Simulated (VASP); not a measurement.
# Electronic density of states of LaB₆

LaB₆ (space group Pm3̄m, No. 221); a = 4.131 Å. Calculated in VASP with the PBEsol functional (10 × 10 × 10 k-points). The cell was relaxed with PBEsol. Zero is the Fermi level.

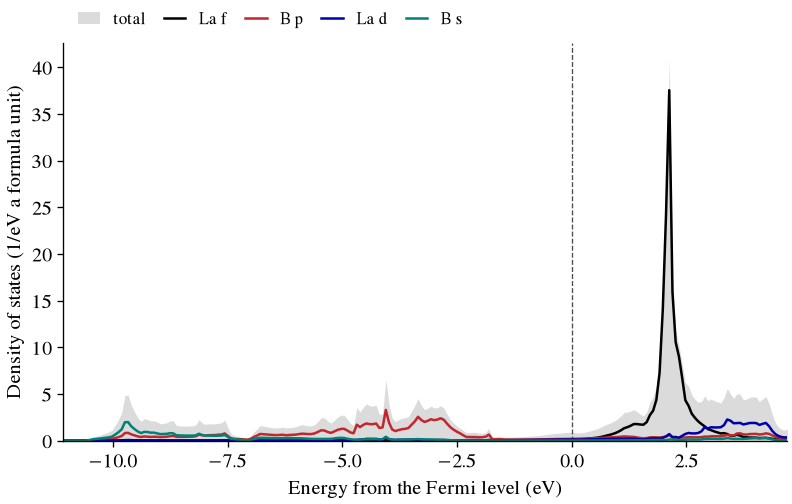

The density of states at the Fermi level is 0.90 per eV and formula unit. Free of electron–phonon enhancement, the electronic heat capacity that goes with it has γ = 2.1 mJ/(mol K²). From about −10.6 eV up to zero the filled states follow one another without a break and hold 19 electrons a formula unit; taken together they are mainly B p (about 40 %). Of the uppermost eV alone B p makes up only about 25 %. The run's other 10 electrons a formula unit lie deeper. The curves by orbital and the shares of the total count only what lies inside spheres round the atoms; the rest lies between them. PBEsol puts the empty La 4f states 2 to 3 eV too low.

Measured cost: 29 s on 4 MPI ranks of Intel Xeon Platinum 8259CL at 2.50GHz (Skylake/Cascade Lake), shared host (VASP, SCF and DOS, PBEsol, LaB6, 7 atoms, k-mesh 10×10×10, cutoff 420 eV).
